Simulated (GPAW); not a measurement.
# Core-hole calculation of the P K edge in LiPF6 (R-3), part 2 of 3

Aim: the near-edge shape at the P K edge of LiPF6 (R-3), and what the core hole does to it.

GPAW 26.7.0; X-ray absorption from dipole matrix elements to empty bands, plane-wave PAW LDA.

So far. Step 2 (The field without a hole): The mesh shows a gap of 8.08 eV, so the hole is first treated in a charged cell, without the excited electron. Step 3 (Spectrum without a core hole, P atom 1): Main maxima below 24 eV (height): 5.6 eV (4.26) and 15.7 eV (0.39). A K edge sees empty p states on the absorber.

**5. Spectrum with FCH, P atom 1**

The holes are 4.8 Å apart. In GPAW the data set carries the hole's charge, so charge=0 means a charged cell and charge=-1 a neutral one. The excited electron is left out and a uniform background balances the charge. After the field has converged, empty bands are computed with the density fixed and the dipole matrix elements are summed.

xas.py

```python
import numpy as np
from ase import Atoms
from ase.parallel import parprint, paropen
from gpaw import GPAW, PW, FermiDirac, Mixer, MixerDif, setup_paths
from gpaw.test import gen
setup_paths.insert(0, '.')
gen('P', name='fch1s', xcname='LDA', corehole=(1, 0, 1), write_xml=True)
from gpaw.mpi import world
world.barrier()

atoms = Atoms('PF6Li',
    cell=[[4.80252604, 0, 0],
     [-2.40126302, -4.15910955, 0],
     [0, 2.7727397, -4.15377473]],
    scaled_positions=[[0, 0, 0],
     [0.8830614, 0.55697711, 0.77560891],
     [0.67391571, 0.89254751, 0.77560891],
     [0.2186318, 0.1016932, 0.77560891],
     [0.32608429, 0.10745249, 0.22439109],
     [0.7813682, 0.8983068, 0.22439109],
     [0.1169386, 0.44302289, 0.22439109],
     [0.5, 0, 0.5]],
    pbc=True)
atoms.calc = calc = GPAW(legacy_gpaw=True, mode=PW(500, force_complex_dtype=True), xc='LDA', setups={0: 'fch1s'},
    kpts={'size': (5, 5, 5), 'gamma': True}, occupations=FermiDirac(0.02),
    charge=0, mixer=Mixer(0.1, 5, 50), maxiter=150,
    convergence={'density': 0.0001, 'eigenstates': 1e-6}, txt='scf.txt')
energy = atoms.get_potential_energy() + calc.get_reference_energy()
ef = calc.get_fermi_level()
out = dict(energy=energy, fermi=ef, forces=atoms.get_forces().tolist())
parprint(f'all-electron energy {energy:.4f} eV, Fermi level {ef:.4f} eV')
ev = np.array([[calc.get_eigenvalues(k, s) for k in range(len(calc.get_ibz_k_points()))] for s in range(calc.get_number_of_spins())])
out['homo'], out['lumo'], out['counts'] = ev[ev < ef].max(), ev[ev > ef].min(), sorted(set((ev < ef).sum((0, 2)).tolist()))
out['filled'] = (ev[:, 0] < ef).sum(1).tolist()

from ase.units import Ha
from gpaw.xas import dipole_matrix_elements
nb = int(calc.get_number_of_electrons() / 2) + 53
top, nb = nb, nb + 8 + nb // 12
nscf = calc.fixed_density(kpts={'size': (7, 7, 7), 'gamma': True}, nbands=nb,
    convergence={'bands': top, 'eigenstates': 5e-3}, maxiter=60, txt='nscf.txt')
cell = atoms.cell.array
ops = [cell.T @ U.T @ np.linalg.inv(cell.T) for U in nscf.wfs.kd.symmetry.op_scc]
filled = [24]  # bands filled in the ground state, by spin
E = np.arange(-6, 34, 0.1)
fwhm = np.interp(E, [4, 25], [0.9, 3.5])
Y, X, zero, highest = 0, 0, 1e9, 1e9
for spin in range(nscf.get_number_of_spins()):
    wfs = nscf.wfs
    mine = wfs.bd.get_slice()  # this rank's bands
    A = dipole_matrix_elements(wfs.setups[0])
    eps = np.zeros((wfs.kd.nibzkpts, nb))
    d = np.zeros((3, A.shape[1], wfs.kd.nibzkpts, nb), complex)
    for kpt in wfs.kpt_u:
        if kpt.s == spin and 0 in kpt.P_ani:
            eps[kpt.k, mine] = kpt.eps_n * Ha
            d[:, :, kpt.k, mine] = (kpt.weight * wfs.nspins / 2) ** 0.5 * np.inner(A, kpt.P_ani[0])
    world.sum(eps)
    world.sum(d)
    T = np.einsum('amkn,bmkn->abkn', d, d.conj()).real
    T = sum(np.einsum('ai,ijkn,bj->abkn', R, T, R) for R in ops) / len(ops)
    empty = np.ones_like(eps, bool) & (np.arange(nb) >= filled[spin])
    zero, highest = min(zero, eps[empty].min()), min(highest, eps[:, top - 1].min())
    lines = [(eps, T, empty)] if spin == 0 else lines + [(eps, T, empty)]
for eps, T, empty in lines:
    f = np.einsum('aakn->akn', T).reshape(3, -1)
    x = eps.ravel() - zero
    w = np.interp(x, E, fwhm) / 2.35482
    g = np.exp(-0.5 * ((E[:, None] - x) / w) ** 2) / (w * (2 * np.pi) ** 0.5)
    Y = Y + (f * empty.ravel()) @ g.T
    X = X + (f * ~empty.ravel()) @ g.T
out.update(E=E.round(2).tolist(), xas=Y.tolist(), xes=X.tolist(), zero=zero, valid=highest - zero, nk=len(eps), nb=nb)
for i in range(0, len(E), 10):
    parprint(f'{E[i]:7.2f}', *(f'{v:10.3e}' for v in Y[:, i]))
import json
with paropen('out.json', 'w') as f:
    json.dump(out, f)
```

Command:

```
> OMP_NUM_THREADS=1 mpirun -n 4 gpaw python xas.py
```

Numbers of over 12 decimals in the logs are rounded to 6 here.

The program printed:

```text
Input parameters:
  convergence: {density: 0.0001,
                eigenstates: 1e-06}
  kpts: {gamma: True,
         size: (5, 5, 5)}
  maxiter: 150
  mixer: {backend: pulay,
          beta: 0.1,
          method: separate,
          nmaxold: 5,
          weight: 50}
  mode: {ecut: 500.0,
         force_complex_dtype: True,
         name: pw}
  occupations: {fixmagmom: False,
                name: fermi-dirac,
                width: 0.02}
  setups: {0: fch1s}

Initialize ...

[... PAW data sets ...]

Reference energy: -23508.406207  # eV

Spin-paired calculation

[... convergence settings ...]
Symmetries present (total): 2
  [... symmetry matrices ...]

125 k-points: 5 x 5 x 5 Monkhorst-Pack grid
63 k-points in the irreducible part of the Brillouin zone
       k-points in crystal coordinates                weights
   0:     0.00000000    0.00000000    0.00000000          1/125
   1:     0.00000000    0.00000000    0.20000000          2/125
   2:     0.00000000    0.00000000    0.40000000          2/125
   3:     0.00000000    0.20000000   -0.40000000          2/125
   4:     0.00000000    0.20000000   -0.20000000          2/125
   5:     0.00000000    0.20000000    0.00000000          2/125
   6:     0.00000000    0.20000000    0.20000000          2/125
   7:     0.00000000    0.20000000    0.40000000          2/125
   8:     0.00000000    0.40000000   -0.40000000          2/125
   9:     0.00000000    0.40000000   -0.20000000          2/125
          ...
  62:     0.40000000    0.40000000    0.40000000          2/125

Wave functions: Plane wave expansion
  Cutoff energy: 500.000 eV
  Number of coefficients (min, max): 2091, 2119
  Pulay-stress correction: 0.000000 eV/Ang^3 (de/decut=0.000000)
  Using FFTW library
  Wavefunction extrapolation:
    Improved wavefunction reuse through dual PAW basis

Occupation numbers: Fermi-Dirac:
  width: 0.0200  # eV

Eigensolver
   Davidson(niter=2)

Densities:
  Coarse grid: 25*25*27 grid
  Fine grid: 50*50*54 grid
  Total Charge: 1.000000

Density mixing:
  Method: separate
  Backend: pulay
  Linear mixing parameter: 0.1
  old densities: 5
  Width of damping distribution: 1.1
  Damping of long wavelength oscillations: 50

[... Hamiltonian set-up ...]
Number of atoms: 8
Number of atomic orbitals: 32
Number of bands in calculation: 32
Number of valence electrons: 48
Bands to converge: occupied

... initialized

Initializing position-dependent things.

Density initialized from atomic densities
Creating initial wave functions:
  32 bands from LCAO basis set

          P
        F    F   Li

            FF
            F    F

Atomic positions and initial magnetic moments

Positions:
   0 P      0.000000    0.000000    0.000000    ( 0.0000,  0.0000,  0.0000)
   1 F      2.903477   -0.165967   -3.221705    ( 0.0000,  0.0000,  0.0000)
   2 F      1.093256   -1.561641   -3.221705    ( 0.0000,  0.0000,  0.0000)
   3 F      0.805793    1.727608   -3.221705    ( 0.0000,  0.0000,  0.0000)
   4 F      1.308007    0.175271   -0.932070    ( 0.0000,  0.0000,  0.0000)
   5 F      1.595470   -3.113978   -0.932070    ( 0.0000,  0.0000,  0.0000)
   6 F     -0.502214   -1.220403   -0.932070    ( 0.0000,  0.0000,  0.0000)
   7 Li     2.401263    1.386370   -2.076887    ( 0.0000,  0.0000,  0.0000)

Unit cell:
           periodic     x           y           z      points  spacing
  1. axis:    yes    4.802526    0.000000    0.000000    25     0.1578
  2. axis:    yes   -2.401263   -4.159110    0.000000    25     0.1384
  3. axis:    yes    0.000000    2.772740   -4.153775    27     0.1538

  Lengths:   4.802526   4.802526   4.994190
  Angles:  118.738406  90.000000 120.000000

Effective grid spacing dv^(1/3) = 0.1700

iter:   1   -52.220732
iter:   2   -51.186994   -1.48  -1.14
iter:   3   -50.200299   -0.84  -1.23
iter:   4   -50.271331   -2.10  -1.55
iter:   5   -50.163038   -1.96  -1.87
iter:   6   -50.167013   -3.43  -2.47
iter:   7   -50.160439c  -3.43  -2.56
iter:   8   -50.160014c  -4.11  -2.99
iter:   9   -50.159584c  -4.90  -3.12
iter:  10   -50.159584c  -6.38c -4.14c

Converged after 10 iterations.

Dipole moment: (0.000000, -0.000000, 0.000000) |e|*Ang

Energy contributions relative to reference atoms: (reference = -23508.406207)

Kinetic:         +7.598829
Potential:      -17.304179
External:        +0.000000
XC:             -41.227022
Entropy (-ST):   -0.000000
Local:           +0.772787
SIC:             +0.000000
--------------------------
Free energy:    -50.159584
Extrapolated:   -50.159584

Showing only first 2 kpts
 Kpt  Band  Eigenvalues  Occupancy
  0    22     -1.55775    2.00000
  0    23     -1.55759    2.00000
  0    24      4.35761    0.00000
  0    25      8.61232    0.00000

  1    22     -1.58265    2.00000
  1    23     -1.58249    2.00000
  1    24      4.57824    0.00000
[...]
Fermi level: 0.88542

Gap: 5.915 eV
Transition (v -> c):
  (s=0, k=0, n=23, [0.00, 0.00, 0.00]) -> (s=0, k=0, n=24, [0.00, 0.00, 0.00])
No difference between direct/indirect transitions

Forces in eV/Ang:
  0 P     0.00000    0.00000    0.00000
  1 F    -0.14096   -0.77689   -0.58656
  2 F     0.74337    0.26746   -0.58660
  3 F    -0.60155    0.50948   -0.58658
  4 F    -0.74337   -0.26746    0.58660
  5 F     0.60155   -0.50948    0.58658
  6 F     0.14096    0.77689    0.58656
  7 Li    0.00000    0.00000    0.00000
Scalar-relativistic atomic LDA calculation for P (Phosphorus, Z=15)
Core hole in 1s state (1s occupation: 1.0)
450 radial gridpoints.
|------------------------------------------------|
|------------------------------------------------|
[... the atom generator's iteration count ...]

Energy contributions:
-------------------------
Kinetic:     +261.768075
XC:           -17.966184
Potential:   -505.274962
-------------------------
Total:       -261.473071

state      eigenvalue         ekin         rmax
-----------------------------------------------
1s^1.0 :   -82.316117   109.824186        0.067
2s^2.0 :    -7.841975    17.549438        0.402
2p^6.0 :    -6.203561    17.373857        0.327
3s^2.0 :    -0.984498     2.880452        1.418
3p^3.0 :    -0.625684     2.280322        1.541
-----------------------------------------------
(units: Bohr and Hartree)

Generating PAW setup
Kinetic energy of the core from tauc = 249.749155
Cutoffs:
rc(s)=1.800
rc(p)=1.800
rc(d)=1.800
rc(vbar)=1.620
rc(comp)=1.800
rc(nct)=1.800

Kinetic energy of the core states: 249.166204
Charge: 1.0
Core electrons: 9.0
Valence electrons: 5.0
Pseudo-core charge: 0.082129
Shape function alpha=3.086
Pseudo-electron charge 5.474914
state    eigenvalue         norm
--------------------------------
3s(2) :    -0.984498     1.193424
*s    :     0.015502
3p(3) :    -0.625684     1.001979
*p    :     0.374316
*d    :     0.000000
--------------------------------

Diagonalizing with gridspacing h=0.050

state   all-electron     PAW
-------------------------------
3s:      -0.984498    -0.984928
3p:      -0.625684    -0.626173
*d:                   -0.152187
*f:                   -0.017358
-------------------------------
all-electron energy -23558.5658 eV, Fermi level 0.8854 eV
[...]
31.00  2.501e-06  2.501e-06  2.004e-06
  32.00  2.275e-06  2.275e-06  1.820e-06
  33.00  2.245e-06  2.245e-06  1.806e-06
```

Elapsed: 57 s, on 4 MPI ranks of AMD EPYC 9R14 (Zen 4), shared host; peak memory 0.49 GiB.

The P K spectrum, P atom 1, full core hole (charged cell) (energy from the lowest empty level; intensity scaled to a mean of 1 over the first 20 eV; polarised curves are means over the symmetry-equivalent atoms):

| E (eV) | isotropic | ε ⊥ c | ε ∥ c |
| --- | --- | --- | --- |
| -2.0 | 0.00 | 0.00 | 0.00 |
| -0.5 | 0.00 | 0.00 | 0.00 |
| 1.0 | 0.00 | 0.00 | 0.00 |
| 2.5 | 0.00 | 0.00 | 0.00 |
| 4.0 | 6.50 | 6.75 | 5.99 |
| 5.5 | 2.30 | 2.32 | 2.26 |
| 7.0 | 0.30 | 0.35 | 0.20 |
| 8.5 | 0.33 | 0.30 | 0.39 |
| 10.0 | 0.41 | 0.36 | 0.50 |
| 11.5 | 0.19 | 0.21 | 0.14 |
| 13.0 | 0.09 | 0.09 | 0.07 |
| 14.5 | 0.17 | 0.18 | 0.14 |
| 16.0 | 0.20 | 0.22 | 0.18 |
| 17.5 | 0.24 | 0.26 | 0.20 |
| 19.0 | 0.23 | 0.26 | 0.18 |
| 20.5 | 0.19 | 0.18 | 0.21 |
| 22.0 | 0.22 | 0.19 | 0.28 |
| 23.5 | 0.26 | 0.23 | 0.33 |
| 25.0 | 0.32 | 0.29 | 0.40 |
| 26.5 | 0.39 | 0.38 | 0.43 |
| 28.0 | 0.45 | 0.48 | 0.40 |
| 29.5 | 0.43 | 0.47 | 0.35 |
| 31.0 | 0.34 | 0.37 | 0.30 |

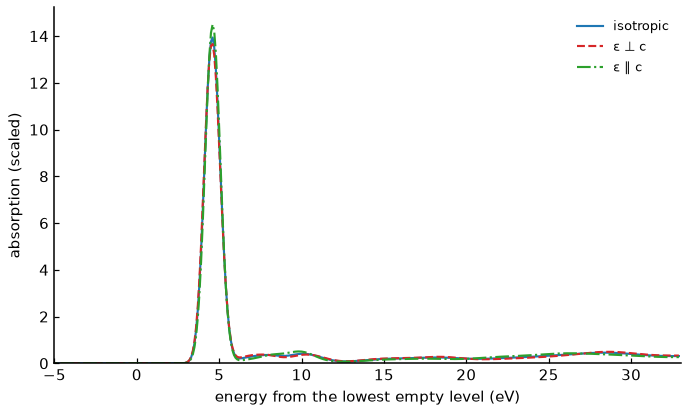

The P K edge, P atom 1, full core hole (charged cell): main maxima at 4.6 eV.

Main maxima below 24 eV (height): 4.6 eV (13.94). 

The hole costs E(hole) − E(ground) = 2150.77 eV, and the lowest empty level of the hole cell on the spectrum's mesh lies at 4.36 eV, which puts the zero at 2155.13 eV. One term is added: -15.84 eV, since the hole is spin-paired here and a spin-polarised one costs that much less in the free atom (computed apart). The photon energy is then 2139.29 eV. The functional and the charged cell's background leave an error in such absolute values: in the free atom LDA prices this hole 8.5 eV below PBE (computed apart), and PBE is itself good to a few eV.

**6. Excitation energy, P atom 1**

With the excited electron kept in the cell the system stays neutral, and the energy difference is an excitation energy by itself. In a small cell that electron takes up a good share of the lowest empty band, or all of one, which shifts the value from the true onset.

Changed against the first core-hole run: core hole to XCH, with the smearing that suits a partly filled band.

scf.py

```python
import numpy as np
from ase import Atoms
from ase.parallel import parprint, paropen
from gpaw import GPAW, PW, FermiDirac, Mixer, MixerDif, setup_paths
from gpaw.test import gen
setup_paths.insert(0, '.')
gen('P', name='fch1s', xcname='LDA', corehole=(1, 0, 1), write_xml=True)
from gpaw.mpi import world
world.barrier()

atoms = Atoms('PF6Li',
    cell=[[4.80252604, 0, 0],
     [-2.40126302, -4.15910955, 0],
     [0, 2.7727397, -4.15377473]],
    scaled_positions=[[0, 0, 0],
     [0.8830614, 0.55697711, 0.77560891],
     [0.67391571, 0.89254751, 0.77560891],
     [0.2186318, 0.1016932, 0.77560891],
     [0.32608429, 0.10745249, 0.22439109],
     [0.7813682, 0.8983068, 0.22439109],
     [0.1169386, 0.44302289, 0.22439109],
     [0.5, 0, 0.5]],
    pbc=True)
atoms.calc = calc = GPAW(legacy_gpaw=True, mode=PW(500, force_complex_dtype=True), xc='LDA', setups={0: 'fch1s'},
    kpts={'size': (5, 5, 5), 'gamma': True}, occupations=FermiDirac(0.04),
    charge=-1, mixer=Mixer(0.1, 5, 50), maxiter=150,
    convergence={'density': 0.0001, 'eigenstates': 1e-6}, txt='scf.txt')
energy = atoms.get_potential_energy() + calc.get_reference_energy()
ef = calc.get_fermi_level()
out = dict(energy=energy, fermi=ef, forces=atoms.get_forces().tolist())
parprint(f'all-electron energy {energy:.4f} eV, Fermi level {ef:.4f} eV')
ev = np.array([[calc.get_eigenvalues(k, s) for k in range(len(calc.get_ibz_k_points()))] for s in range(calc.get_number_of_spins())])
out['homo'], out['lumo'], out['counts'] = ev[ev < ef].max(), ev[ev > ef].min(), sorted(set((ev < ef).sum((0, 2)).tolist()))
out['filled'] = (ev[:, 0] < ef).sum(1).tolist()
import json
with paropen('out.json', 'w') as f:
    json.dump(out, f)
```

Command:

```
> OMP_NUM_THREADS=1 mpirun -n 4 gpaw python scf.py
```

The program printed:

```text
Input parameters:
  charge: -1
  convergence: {density: 0.0001,
                eigenstates: 1e-06}
  kpts: {gamma: True,
         size: (5, 5, 5)}
  maxiter: 150
  mixer: {backend: pulay,
          beta: 0.1,
          method: separate,
          nmaxold: 5,
          weight: 50}
  mode: {ecut: 500.0,
         force_complex_dtype: True,
         name: pw}
  occupations: {fixmagmom: False,
[...]
--------------------------------
3s(2) :    -0.984498     1.193424
*s    :     0.015502
3p(3) :    -0.625684     1.001979
*p    :     0.374316
*d    :     0.000000
--------------------------------

Diagonalizing with gridspacing h=0.050

state   all-electron     PAW
-------------------------------
3s:      -0.984498    -0.984928
3p:      -0.625684    -0.626173
*d:                   -0.152187
*f:                   -0.017358
-------------------------------
all-electron energy -23553.3544 eV, Fermi level 5.8215 eV
[key lines of the parts left out:]
Converged after 11 iterations.
Dipole moment: (0.000000, -0.000000, 0.000000) |e|*Ang
Free energy:    -44.958524
Fermi level: 5.82149
```

Wall time 14 s (4 MPI ranks); peak memory 0.23 GiB; 52 s of CPU time.

The total-energy difference is 2155.98 eV. With the free-atom term of -15.84 eV for this edge, the photon energy is 2140.14 eV.

(Continued in part 3 of 3.)

[Banner, clock and machine lines of the logs are left out without a mark of their own.]

[Logs are printed without paths, hosts, clocks, repeated set-up lines and the standing remarks that a program may print on its own settings, such as how far it seeks lower states.]

[Hosts, paths, dates, database ids (printed as entryN), source tags and the programs' standing remarks are cut or masked in the printed files.]

[Lists of maxima count a maximum above −3 eV only where it reaches 4 % of the highest in the window and stands out from its surroundings by 2 % of it (1.5 % where it reaches 55 %); shoulders and weaker maxima are passed over, and of the rest the first, up to two pre-edge ones and the few strongest are named.]
